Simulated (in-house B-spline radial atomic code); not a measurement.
**Br⁺: ionisation energy by several methods**

How far do functionals differ on the ionisation energy of Br⁺? Each run solves Br⁺ and then the next ion ([Ar] 3d10 4s2 4p3).

Method: non-relativistic, several functionals, spin-polarised; spherical all-electron atom at the radial basis limit. Code: in-house B-spline radial atomic code version 1.

### Step 1. What is computed

- element: bromine (Z = 35)
- charge: +1
- electrons: 34
- configuration: [Ar] 3d10 4s2 4p4
- nucleus: point

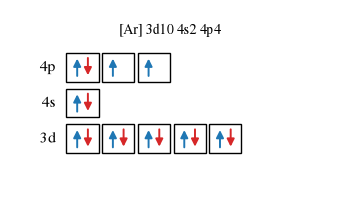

The shells outside the core, filled by Hund's rule for the drawing.

Where spins are not typed, each open shell is filled with up spins first.

### Step 2. Hartree-Fock

Settings of the run:

```ini
Z = 35
electrons = 34.0
configuration = [Ar] 3d10 4s2 4p4
hamiltonian = nr
method = hf
spin_polarised = True
```

### Step 3. RPBE

Settings: those of step 2 with these lines changed.

```diff
@@ -4,3 +4,3 @@
 hamiltonian = nr
-method = hf
+method = rpbe,pbe
 spin_polarised = True
```

### Step 4. revTPSS

Settings of the run:

```ini
Z = 35
electrons = 34.0
configuration = [Ar] 3d10 4s2 4p4
hamiltonian = nr
method = revtpss,revtpss
spin_polarised = True
```

### Step 5. SCAN

Settings of the run:

```ini
Z = 35
electrons = 34.0
configuration = [Ar] 3d10 4s2 4p4
hamiltonian = nr
method = scan,scan
spin_polarised = True
```

### Step 6. r2SCAN

Settings of the run:

```ini
Z = 35
electrons = 34.0
configuration = [Ar] 3d10 4s2 4p4
hamiltonian = nr
method = r2scan
spin_polarised = True
```

### Step 7. LDA (VWN5)

Settings of the run:

```ini
Z = 35
electrons = 34.0
configuration = [Ar] 3d10 4s2 4p4
hamiltonian = nr
method = lda,vwn
spin_polarised = True
```

The tabulated ionisation energy is 21.591 eV (measured; NIST Atomic Spectra Database). What does each method give, and which comes nearest?

The runs gave:

| method | rung | total energy (hartree) | ΔSCF (eV) | −ε highest (eV) | ΔSCF less tabulated (eV) |
| --- | --- | --- | --- | --- | --- |
| LDA (VWN5) | LDA | -2570.1807 | 21.677 | 16.762 (4p down) | +0.086 |
| RPBE | GGA | -2573.5804 | 21.122 | 16.355 (4p down) | -0.469 |
| revTPSS | meta-GGA | -2573.0266 | 21.162 | 16.437 (4p down) | -0.429 |
| SCAN | meta-GGA | -2573.9256 | 21.072 | 16.455 (4p down) | -0.519 |
| r2SCAN | meta-GGA | -2573.6993 | 21.043 | 16.458 (4p down) | -0.548 |
| Hartree-Fock | Hartree-Fock | -2572.0464 | 20.055 | 20.713 (4p down) | -1.536 |

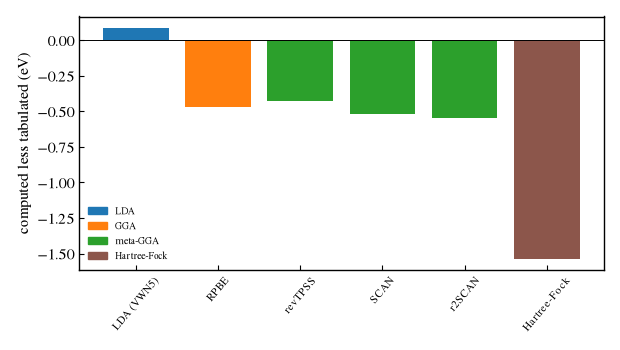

Error of each method against the tabulated value; one colour a rung.

What this shows: Tables give 21.591 eV (measured; NIST Atomic Spectra Database) for the ionisation energy. LDA (VWN5) misses by +0.086 eV, the least, and Hartree-Fock by -1.536 eV (7.1 %), the most. Mean absolute error by rung (exchange-only levels left out): LDA 0.09 eV, GGA 0.47 eV, meta-GGA 0.50 eV, Hartree-Fock 1.54 eV. These runs lack relativity altogether, which can outweigh the gaps between the methods, so the nearest may be so by luck. These runs leave out relativity, which matters at this nuclear charge. Open shells are averaged (over orientations, and over spins where the run is restricted), while tables refer to the lowest levels. For the semilocal functionals minus the highest level recovers only 77 to 78 % of their own ΔSCF value, a mark of self-interaction.

**Sources of the measured values.**

NIST Atomic Spectra Database reports: ionisation energy of Br⁺ 21.591 eV.

Run times: 6 timed runs behind this needed 0.16 to 0.43 s of wall time each (median 0.3 s), on one thread (processor not recorded).
